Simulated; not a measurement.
**C₃H₆ClIn: one molecule under many settings**

Aim: run C₃H₆ClIn under a spread of inputs, and see what each costs and gives.

Computed with an electronic-structure code, Gaussian basis. Level: the settings change from run to run.

## (1) The geometry

The structure was relaxed beforehand with PBE0-D4 in a triple-zeta def2 set. In takes a core potential in def2 sets; no spin-orbit term is included.

SMILES `C=C[CH2][InH][Cl]`, 11 atoms, charge 0, spin multiplicity 1.

Atoms are counted from 1 here; the program's logs count them from 0.

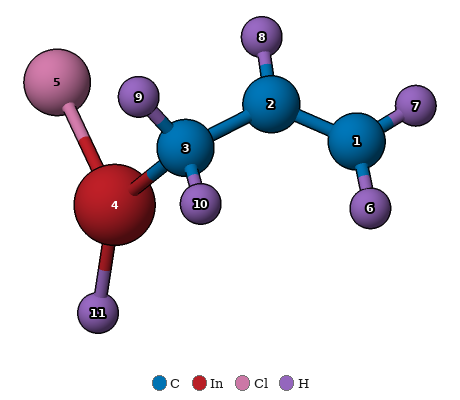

The geometry (carbon blue, indium red, chlorine pink, hydrogen purple); atoms are numbered from 1 in the order of the file.

Geometry (Å):

```xyz
11
C3H6ClIn
C     0.5281    1.4800    1.0989
C    -0.3072    0.4925    0.7820
C     0.0841   -0.8963    0.4436
In   -0.0129   -0.9793   -1.7112
Cl   -2.2574   -0.8485   -2.4144
H     1.6000    1.3197    1.1692
H     0.1635    2.4774    1.3107
H    -1.3724    0.7103    0.7270
H    -0.6206   -1.6336    0.8297
H     1.0949   -1.1399    0.7721
H     1.0998   -0.9822   -3.0075
```

## (2) wPBEh/def2-SVPD

This run has atoms shaken by 0.08 Å, density fitting with def2-universal-jkfit, the search for lower states set to light.

Contents of in.yaml:

```yaml
crystal:
  periodic: [false, false, false]
  atoms:
    - {symbol: C, position_ang: [0.641126, 1.543434, 1.056421]}
    - {symbol: C, position_ang: [-0.207231, 0.475096, 0.826266]}
    - {symbol: C, position_ang: [0.175760, -0.779020, 0.338933]}
    - {symbol: In, position_ang: [-0.050146, -1.146176, -1.724559]}
    - {symbol: Cl, position_ang: [-2.177823, -0.906714, -2.314155]}
    - {symbol: H, position_ang: [1.558309, 1.323419, 1.160434]}
    - {symbol: H, position_ang: [0.173651, 2.436014, 1.285606]}
    - {symbol: H, position_ang: [-1.337204, 0.713221, 0.809124]}
    - {symbol: H, position_ang: [-0.463766, -1.570957, 0.738455]}
    - {symbol: H, position_ang: [1.207305, -1.128528, 0.763860]}
    - {symbol: H, position_ang: [1.128397, -0.952824, -2.978831]}
basis:
  gaussian: {orbitals: def2-SVPD, fitting: {mean_field: def2-universal-jkfit}}
hamiltonian: {xc: {name: wPBEh}}
scf: {lower_state_search: light}
output: {forces: true}
```

Run with:

```
dft run in.yaml --threads 4 --pin off --events-out ev --progress --plain --max-ram 10444MiB
```

What it wrote:

```text
Functional definition: wPBEh
  name "wPBEh"
  cite "Heyd, Scuseria & Ernzerhof, J. Chem. Phys. 118, 8207 (2003) doi:10.1063/1.1564060"
  cite "Krukau, Vydrov, Izmaylov & Scuseria, J. Chem. Phys. 125, 224106 (2006) doi:10.1063/1.2404663"
  cite "Heyd & Scuseria, J. Chem. Phys. 120, 7274 (2004) doi:10.1063/1.1668634"
  cite "Ernzerhof & Perdew, J. Chem. Phys. 109, 3313 (1998) doi:10.1063/1.476928"
  cite "Perdew, Burke & Ernzerhof, Phys. Rev. Lett. 77, 3865 (1996) doi:10.1103/PhysRevLett.77.3865"
  parent pbe
  parameter a = 0.25
  parameter omega = 0.11/bohr
  exchange = wpbe_x - a*pbe_x_sr(omega) + a*exact_x_sr(omega)
  correlation = pbe_c
679 factors; integrals over basis functions are off by at most 3.5e-1 eV
679 factors; integrals over basis functions are off by at most 1.9e-7 eV
mean field evaluation 1: about -20881.8676 eV, gradient 5.8e1 eV
mean field evaluation 2: about -20846.2243 eV, gradient 1.0e2 eV
mean field evaluation 4: about -20890.9277 eV, gradient 6.3e0 eV
mean field evaluation 8: about -20891.0552 eV, gradient 1.1e-1 eV
mean field evaluation 16: about -20891.0641 eV, gradient 4.2e-5 eV
mean field -20891.06412514 eV, -767.7324461269 hartree, gradient 4.2e-5 eV, S^2 0.000000; 0 other end points of the search recorded, 0 dependent functions left out
the calculation of the forces begins
reference -20891.06418759 eV, -767.7324484221 hartree; 31, 31 occupied and 136, 136 virtual orbitals, 679 factors
Total energy: -20891.06418759 eV, -767.7324484221 hartree
Atom 0 at     0.641126     1.543434     1.056421 Å, force    -8.184499    -2.568627    -0.964716 eV/Å
Atom 1 at    -0.207231     0.475096     0.826266 Å, force    -1.330935     4.896015    -0.138978 eV/Å
Atom 2 at     0.175760    -0.779020     0.338933 Å, force     2.473188    -4.121410     1.730855 eV/Å
Atom 3 at    -0.050146    -1.146176    -1.724559 Å, force     2.822739     0.645074    -0.306224 eV/Å
Atom 4 at    -2.177823    -0.906714    -2.314155 Å, force    -2.697206     0.091494    -0.784097 eV/Å
Atom 5 at     1.558309     1.323419     1.160434 Å, force     7.625785    -1.012767     0.570967 eV/Å
Atom 6 at     0.173651     2.436014     1.285606 Å, force    -0.471129     2.208452     0.666125 eV/Å
Atom 7 at    -1.337204     0.713221     0.809124 Å, force     1.587146    -0.370913     0.061280 eV/Å
Atom 8 at    -0.463766    -1.570957     0.738455 Å, force    -0.468324    -0.212611     0.243329 eV/Å
Atom 9 at     1.207305    -1.128528     0.763860 Å, force    -1.266946     0.780320    -1.056676 eV/Å
Atom 10 at     1.128397    -0.952824    -2.978831 Å, force    -0.089819    -0.335026    -0.021864 eV/Å
Dipole moment:     0.380138    -0.316368     0.192308 e Å
```

Wall time 3.3 s (4 threads of Arm Neoverse V1, shared host); peak memory 0.48 GiB.

Largest force 8.632 eV/Å, dipole 2.55 D.

## (3) CAM-B3LYP/def2-TZVP

Options: D3(BJ) with three-body dispersion.

Contents of in.yaml:

```yaml
crystal:
  periodic: [false, false, false]
  atoms:
    - {symbol: C, position_ang: [0.528148, 1.479967, 1.098887]}
    - {symbol: C, position_ang: [-0.307219, 0.492503, 0.781967]}
    - {symbol: C, position_ang: [0.084096, -0.896264, 0.443561]}
    - {symbol: In, position_ang: [-0.012905, -0.979323, -1.711205]}
    - {symbol: Cl, position_ang: [-2.257425, -0.848512, -2.414369]}
    - {symbol: H, position_ang: [1.600038, 1.319669, 1.169207]}
    - {symbol: H, position_ang: [0.163478, 2.477388, 1.310706]}
    - {symbol: H, position_ang: [-1.372399, 0.710269, 0.726955]}
    - {symbol: H, position_ang: [-0.620570, -1.633557, 0.829734]}
    - {symbol: H, position_ang: [1.094934, -1.139936, 0.772070]}
    - {symbol: H, position_ang: [1.099805, -0.982213, -3.007512]}
basis:
  gaussian: {orbitals: def2-TZVP}
hamiltonian: {xc: {name: CAM-B3LYP}, dispersion: d3bjatm}
output: {forces: true}
```

The command is unchanged.

What it wrote:

```text
Functional definition: CAM-B3LYP
  name "CAM-B3LYP"
  cite "Yanai, Tew & Handy, Chem. Phys. Lett. 393, 51 (2004) doi:10.1016/j.cplett.2004.06.011"
  cite "Iikura, Tsuneda, Yanai & Hirao, J. Chem. Phys. 115, 3540 (2001) doi:10.1063/1.1383587"
  cite "Becke, Phys. Rev. A 38, 3098 (1988) doi:10.1103/PhysRevA.38.3098"
  cite "Lee, Yang & Parr, Phys. Rev. B 37, 785 (1988) doi:10.1103/PhysRevB.37.785"
  cite "Vosko, Wilk & Nusair, Can. J. Phys. 58, 1200 (1980) doi:10.1139/p80-159"
  parameter alpha = 0.19
  parameter beta = 0.46
  parameter omega = 0.33/bohr
  parameter ac = 0.81
  # Exact exchange under (alpha + beta erf(omega r))/r, Becke's under what is left of 1/r.
  exchange = (1 - alpha - beta)*b88_x + beta*b88_x_sr(omega) + alpha*exact_x + beta*exact_x_lr(omega)
  correlation = (1 - ac)*vwn5_c + ac*lyp_c
1532 factors; their error is unknown
404 factors; integrals over basis functions are off by at most 1.9e-5 eV
mean field evaluation 1: about -20897.3822 eV, gradient 5.7e1 eV
mean field evaluation 2: about -20896.0505 eV, gradient 6.1e1 eV
mean field evaluation 4: about -20905.2807 eV, gradient 3.2e0 eV
mean field evaluation 8: about -20905.3051 eV, gradient 4.9e-2 eV
mean field evaluation 16: about -20905.3473 eV, gradient 2.7e-4 eV
mean field -20905.34734108 eV, -768.2573446313 hartree, gradient 7.3e-5 eV, S^2 0.000000; 0 other end points of the search recorded, 0 dependent functions left out
the calculation of the forces begins
reference -20905.34749611 eV, -768.2573503285 hartree; 31, 31 occupied and 185, 185 virtual orbitals, 1532 factors
Total energy: -20905.57609654 eV, -768.2657512395 hartree
Atom 0 at     0.528148     1.479967     1.098887 Å, force    -0.141588    -0.155662    -0.043802 eV/Å
Atom 1 at    -0.307219     0.492503     0.781967 Å, force     0.078420     0.317762     0.141978 eV/Å
Atom 2 at     0.084096    -0.896264     0.443561 Å, force     0.049243    -0.155834    -0.107566 eV/Å
Atom 3 at    -0.012905    -0.979323    -1.711205 Å, force     0.069486    -0.016546    -0.038335 eV/Å
Atom 4 at    -2.257425    -0.848512    -2.414369 Å, force    -0.017630    -0.001272    -0.009151 eV/Å
Atom 5 at     1.600038     1.319669     1.169207 Å, force    -0.076115     0.006429    -0.004140 eV/Å
Atom 6 at     0.163478     2.477388     1.310706 Å, force     0.027256    -0.067766    -0.017530 eV/Å
Atom 7 at    -1.372399     0.710269     0.726955 Å, force     0.084070    -0.011179     0.009498 eV/Å
Atom 8 at    -0.620570    -1.633557     0.829734 Å, force     0.065971     0.067152     0.001375 eV/Å
Atom 9 at     1.094934    -1.139936     0.772070 Å, force    -0.088851     0.021222     0.004040 eV/Å
Atom 10 at     1.099805    -0.982213    -3.007512 Å, force    -0.050262    -0.004305     0.063632 eV/Å
Dipole moment:     0.575555    -0.121794     0.299007 e Å
```

Run time: 5.5 s. Hardware: 4 threads of Arm Neoverse V1, shared host; peak memory 0.76 GiB.

Largest force 0.357 eV/Å, dipole 3.17 D.

## (4) r2SCAN/def2-mTZVPP

Options: coordinates scaled by 0.92, D3(BJ) dispersion, relativity set to none, high accuracy, the search for lower states set to full.

Contents of in.yaml:

```yaml
crystal:
  periodic: [false, false, false]
  atoms:
    - {symbol: C, position_ang: [0.485896, 1.361570, 1.010976]}
    - {symbol: C, position_ang: [-0.282642, 0.453103, 0.719410]}
    - {symbol: C, position_ang: [0.077368, -0.824562, 0.408076]}
    - {symbol: In, position_ang: [-0.011873, -0.900978, -1.574309]}
    - {symbol: Cl, position_ang: [-2.076831, -0.780631, -2.221219]}
    - {symbol: H, position_ang: [1.472035, 1.214095, 1.075670]}
    - {symbol: H, position_ang: [0.150399, 2.279197, 1.205850]}
    - {symbol: H, position_ang: [-1.262607, 0.653447, 0.668799]}
    - {symbol: H, position_ang: [-0.570924, -1.502872, 0.763356]}
    - {symbol: H, position_ang: [1.007339, -1.048742, 0.710304]}
    - {symbol: H, position_ang: [1.011820, -0.903636, -2.766911]}
basis:
  gaussian: {orbitals: def2-mTZVPP}
hamiltonian: {xc: {name: r2SCAN}, dispersion: d3bj, pseudopotentials: {relativity: none}}
accuracy: high
scf: {lower_state_search: full}
```

Same command.

What it wrote:

```text
Warning: the engine holds no damping parameters fitted to this dispersion correction and functional, so the run takes those fitted to r2scan beside the three-body term, which d3bj leaves out (hamiltonian.dispersion, under Limitations)
Functional definition: r2SCAN
  name "r2SCAN"
  cite "Furness, Kaplan, Ning, Perdew & Sun, J. Phys. Chem. Lett. 11, 8208 (2020) doi:10.1021/acs.jpclett.0c02405"
  cite "Furness, Kaplan, Ning, Perdew & Sun, J. Phys. Chem. Lett. 11, 9248 (2020) doi:10.1021/acs.jpclett.0c03077"
  parent r2scan
  parameter k0 = 0.174
  parameter k1 = 0.065
  parameter a1 = 4.9479
  exchange = r2scan_x(k0 = k0, k1 = k1, a1 = a1)
  correlation = r2scan_c
3272 factors; integrals over basis functions are off by at most 1.5e-8 eV
mean field evaluation 1: about -20888.8370 eV, gradient 8.0e1 eV
mean field evaluation 2: about -20888.8417 eV, gradient 8.0e1 eV
mean field evaluation 4: about -20901.7092 eV, gradient 2.5e1 eV
mean field evaluation 8: about -20903.8685 eV, gradient 4.4e-1 eV
mean field evaluation 16: about -20903.8693 eV, gradient 8.6e-4 eV
mean field -20903.86932747 eV, -768.2030286328 hartree, gradient 3.5e-8 eV, S^2 0.000000; 0 other end points of the search recorded, 0 dependent functions left out
reference -20903.86932898 eV, -768.2030286884 hartree; 31, 31 occupied and 119, 119 virtual orbitals, 3272 factors
Total energy: -20903.94656151 eV, -768.2058669316 hartree
```

Run time: 13 s. Hardware: 4 threads of Arm Neoverse V1, shared host; peak memory 0.7 GiB.

## (5) wB97/def2-TZVPP

Contents of in.yaml:

```yaml
crystal:
  periodic: [false, false, false]
  atoms:
    - {symbol: C, position_ang: [0.528148, 1.479967, 1.098887]}
    - {symbol: C, position_ang: [-0.307219, 0.492503, 0.781967]}
    - {symbol: C, position_ang: [0.084096, -0.896264, 0.443561]}
    - {symbol: In, position_ang: [-0.012905, -0.979323, -1.711205]}
    - {symbol: Cl, position_ang: [-2.257425, -0.848512, -2.414369]}
    - {symbol: H, position_ang: [1.600038, 1.319669, 1.169207]}
    - {symbol: H, position_ang: [0.163478, 2.477388, 1.310706]}
    - {symbol: H, position_ang: [-1.372399, 0.710269, 0.726955]}
    - {symbol: H, position_ang: [-0.620570, -1.633557, 0.829734]}
    - {symbol: H, position_ang: [1.094934, -1.139936, 0.772070]}
    - {symbol: H, position_ang: [1.099805, -0.982213, -3.007512]}
basis:
  gaussian: {orbitals: def2-TZVPP}
hamiltonian: {xc: {name: wB97}}
output: {forces: true}
```

Launched as before.

What it wrote:

```text
Functional definition: wB97
  name "wB97"
  cite "Chai & Head-Gordon, J. Chem. Phys. 128, 084106 (2008) doi:10.1063/1.2834918"
  cite "Becke, J. Chem. Phys. 107, 8554 (1997) doi:10.1063/1.475007"
  parameter omega = 0.4/bohr
  parameter cx1 = 1.13116
  parameter cx2 = -2.74915
  parameter cx3 = 12.0900
  parameter cx4 = -5.71642
  parameter css1 = -2.55352
  parameter css2 = 11.8926
  parameter css3 = -26.9452
  parameter css4 = 17.0927
  parameter cos1 = 3.99051
  parameter cos2 = -17.0066
  parameter cos3 = 1.07292
  parameter cos4 = 8.88211
  # The coefficients of nought are those of the uniform gas.
  exchange = spin_sum(e_x_unif_sr(omega)*poly(b97_u_x, 1, cx1, cx2, cx3, cx4)) + exact_x_lr(omega)
  correlation = spin_sum(e_c_pw_same_spin*poly(b97_u_same, 1, css1, css2, css3, css4))
      + integral(e_c_pw_opposite_spin*poly(b97_u_opposite, 1, cos1, cos2, cos3, cos4))
1576 factors; their error is unknown
488 factors; integrals over basis functions are off by at most 3.1e-5 eV
mean field evaluation 1: about -20902.8785 eV, gradient 4.4e1 eV
mean field evaluation 2: about -20905.3251 eV, gradient 3.3e1 eV
mean field evaluation 4: about -20907.7837 eV, gradient 1.8e0 eV
mean field evaluation 8: about -20907.7871 eV, gradient 5.2e-2 eV
mean field evaluation 16: about -20907.7506 eV, gradient 3.2e-4 eV
mean field -20907.75064789 eV, -768.3456645275 hartree, gradient 6.4e-5 eV, S^2 0.000000; 0 other end points of the search recorded, 0 dependent functions left out
the calculation of the forces begins
reference -20907.75063412 eV, -768.3456640216 hartree; 31, 31 occupied and 238, 238 virtual orbitals, 1576 factors
Total energy: -20907.75063412 eV, -768.3456640216 hartree
Atom 0 at     0.528148     1.479967     1.098887 Å, force    -0.057436    -0.043189    -0.009122 eV/Å
Atom 1 at    -0.307219     0.492503     0.781967 Å, force    -0.040269     0.369231     0.145303 eV/Å
Atom 2 at     0.084096    -0.896264     0.443561 Å, force     0.110867    -0.381540    -0.471356 eV/Å
Atom 3 at    -0.012905    -0.979323    -1.711205 Å, force    -0.035674     0.035159     0.032156 eV/Å
Atom 4 at    -2.257425    -0.848512    -2.414369 Å, force     0.138162    -0.010309     0.043711 eV/Å
Atom 5 at     1.600038     1.319669     1.169207 Å, force     0.023395    -0.023169     0.002863 eV/Å
Atom 6 at     0.163478     2.477388     1.310706 Å, force    -0.012583     0.022537    -0.001226 eV/Å
Atom 7 at    -1.372399     0.710269     0.726955 Å, force    -0.027798     0.016406     0.006079 eV/Å
Atom 8 at    -0.620570    -1.633557     0.829734 Å, force     0.015294     0.018993     0.057850 eV/Å
Atom 9 at     1.094934    -1.139936     0.772070 Å, force    -0.011480     0.011407     0.062237 eV/Å
Atom 10 at     1.099805    -0.982213    -3.007512 Å, force    -0.102477    -0.015526     0.131505 eV/Å
Dipole moment:     0.589109    -0.126560     0.296165 e Å
```

It took 11 s on 4 threads of Arm Neoverse V1, shared host; peak memory 0.63 GiB.

Largest force 0.616 eV/Å, dipole 3.22 D.

## (6) r2SCAN50/def2-mTZVPP

Options: atoms shaken by 0.15 Å, D4 dispersion.

Contents of in.yaml:

```yaml
crystal:
  periodic: [false, false, false]
  atoms:
    - {symbol: C, position_ang: [0.600156, 1.768272, 0.911021]}
    - {symbol: C, position_ang: [-0.273501, 0.816539, 0.737584]}
    - {symbol: C, position_ang: [-0.062450, -0.958751, 0.584345]}
    - {symbol: In, position_ang: [-0.217226, -0.626878, -1.514742]}
    - {symbol: Cl, position_ang: [-2.348996, -0.952217, -2.045204]}
    - {symbol: H, position_ang: [1.680661, 0.970405, 1.327973]}
    - {symbol: H, position_ang: [-0.069269, 2.636808, 1.070679]}
    - {symbol: H, position_ang: [-1.330842, 0.599616, 0.612781]}
    - {symbol: H, position_ang: [-0.519483, -1.726130, 0.472038]}
    - {symbol: H, position_ang: [1.146103, -0.701012, 0.586860]}
    - {symbol: H, position_ang: [1.241513, -0.888796, -2.900159]}
basis:
  gaussian: {orbitals: def2-mTZVPP}
hamiltonian: {xc: {name: r2SCAN50}, dispersion: d4}
```

Same command.

What it wrote:

```text
Functional definition: r2SCAN50
  name "r2SCAN50"
  cite "Bursch, Neugebauer, Ehlert & Grimme, J. Chem. Phys. 156, 134105 (2022) doi:10.1063/5.0086040"
  cite "Furness, Kaplan, Ning, Perdew & Sun, J. Phys. Chem. Lett. 11, 8208 (2020) doi:10.1021/acs.jpclett.0c02405"
  cite "Furness, Kaplan, Ning, Perdew & Sun, J. Phys. Chem. Lett. 11, 9248 (2020) doi:10.1021/acs.jpclett.0c03077"
  parent r2scan
  parameter a = 0.5
  parameter k0 = 0.174
  parameter k1 = 0.065
  parameter a1 = 4.9479
  exchange = (1 - a)*r2scan_x(k0 = k0, k1 = k1, a1 = a1) + a*exact_x
  correlation = r2scan_c
1783 factors; their error is unknown
mean field evaluation 1: about -20890.6929 eV, gradient 4.5e1 eV
mean field evaluation 2: about -20890.9593 eV, gradient 4.3e1 eV
mean field evaluation 4: about -20895.9345 eV, gradient 3.3e0 eV
mean field evaluation 8: about -20895.9648 eV, gradient 4.3e-2 eV
mean field evaluation 16: about -20896.1812 eV, gradient 1.9e-4 eV
mean field -20896.18124399 eV, -767.9204967764 hartree, gradient 4.7e-5 eV, S^2 0.000000; 0 other end points of the search recorded, 0 dependent functions left out
reference -20896.18125595 eV, -767.9204972159 hartree; 31, 31 occupied and 119, 119 virtual orbitals, 1783 factors
Total energy: -20896.27051042 eV, -767.9237772570 hartree
```

Run time: 4 s. Hardware: 4 threads of Arm Neoverse V1, shared host; peak memory 0.38 GiB.

## (7) BHLYP/STO-3G

Set apart from the defaults: charge +1, multiplicity 2, restricted open-shell orbitals, D4 dispersion.

Contents of in.yaml:

```yaml
crystal:
  periodic: [false, false, false]
  atoms:
    - {symbol: C, position_ang: [0.528148, 1.479967, 1.098887]}
    - {symbol: C, position_ang: [-0.307219, 0.492503, 0.781967]}
    - {symbol: C, position_ang: [0.084096, -0.896264, 0.443561]}
    - {symbol: In, position_ang: [-0.012905, -0.979323, -1.711205]}
    - {symbol: Cl, position_ang: [-2.257425, -0.848512, -2.414369]}
    - {symbol: H, position_ang: [1.600038, 1.319669, 1.169207]}
    - {symbol: H, position_ang: [0.163478, 2.477388, 1.310706]}
    - {symbol: H, position_ang: [-1.372399, 0.710269, 0.726955]}
    - {symbol: H, position_ang: [-0.620570, -1.633557, 0.829734]}
    - {symbol: H, position_ang: [1.094934, -1.139936, 0.772070]}
    - {symbol: H, position_ang: [1.099805, -0.982213, -3.007512]}
basis:
  gaussian: {orbitals: STO-3G}
total_charge: 1
magnetization: {spin_polarized: false, initial_magnetization: 1}
hamiltonian: {xc: {name: BHLYP}, dispersion: d4}
output: {forces: true}
```

Launched as before.

What it wrote:

```text
Functional definition: BHLYP
  name "BHLYP"
  cite "Becke, J. Chem. Phys. 98, 1372 (1993) doi:10.1063/1.464304"
  cite "Becke, Phys. Rev. A 38, 3098 (1988) doi:10.1103/PhysRevA.38.3098"
  cite "Lee, Yang & Parr, Phys. Rev. B 37, 785 (1988) doi:10.1103/PhysRevB.37.785"
  parameter a = 0.5
  exchange = (1 - a)*b88_x + a*exact_x
  correlation = lyp_c
752 factors; integrals over basis functions are off by at most 1.3e-4 eV
mean field evaluation 1: about -170244.4117 eV, gradient 2.0e1 eV
mean field evaluation 2: about -170244.4020 eV, gradient 2.0e1 eV
mean field evaluation 4: about -170246.4717 eV, gradient 1.3e1 eV
mean field evaluation 8: about -170247.5493 eV, gradient 2.4e-1 eV
mean field evaluation 16: about -170247.5479 eV, gradient 2.9e-4 eV
mean field -170247.54790165 eV, -6256.4819874529 hartree, gradient 1.8e-5 eV, S^2 0.750000; 0 other end points of the search recorded, 0 dependent functions left out
the calculation of the forces begins
reference -170247.54805986 eV, -6256.4819932670 hartree; 45, 44 occupied and 12, 13 virtual orbitals, 752 factors
Total energy: -170247.85486742 eV, -6256.4932682368 hartree
Atom 0 at     0.528148     1.479967     1.098887 Å, force     2.285811     2.105067     0.632327 eV/Å
Atom 1 at    -0.307219     0.492503     0.781967 Å, force    -2.111422    -3.898321    -1.552365 eV/Å
Atom 2 at     0.084096    -0.896264     0.443561 Å, force     0.102200     1.384923     0.610106 eV/Å
Atom 3 at    -0.012905    -0.979323    -1.711205 Å, force    -0.643319     0.142970    -2.120623 eV/Å
Atom 4 at    -2.257425    -0.848512    -2.414369 Å, force     1.512427    -0.099037     0.867049 eV/Å
Atom 5 at     1.600038     1.319669     1.169207 Å, force     0.486876     0.013931    -0.018377 eV/Å
Atom 6 at     0.163478     2.477388     1.310706 Å, force    -0.183253     0.540153     0.248436 eV/Å
Atom 7 at    -1.372399     0.710269     0.726955 Å, force    -0.436259     0.070899     0.084043 eV/Å
Atom 8 at    -0.620570    -1.633557     0.829734 Å, force    -0.453950    -0.200880    -0.354658 eV/Å
Atom 9 at     1.094934    -1.139936     0.772070 Å, force     0.301946    -0.001997    -0.218649 eV/Å
Atom 10 at     1.099805    -0.982213    -3.007512 Å, force    -0.861056    -0.057709     1.822711 eV/Å
Dipole moment:     0.970571     0.434636     1.268323 e Å
```

Run time: 1.9 s. Hardware: 4 threads of Arm Neoverse V1, shared host.

Largest force 4.697 eV/Å.

(Continued in part 2 of 2.)
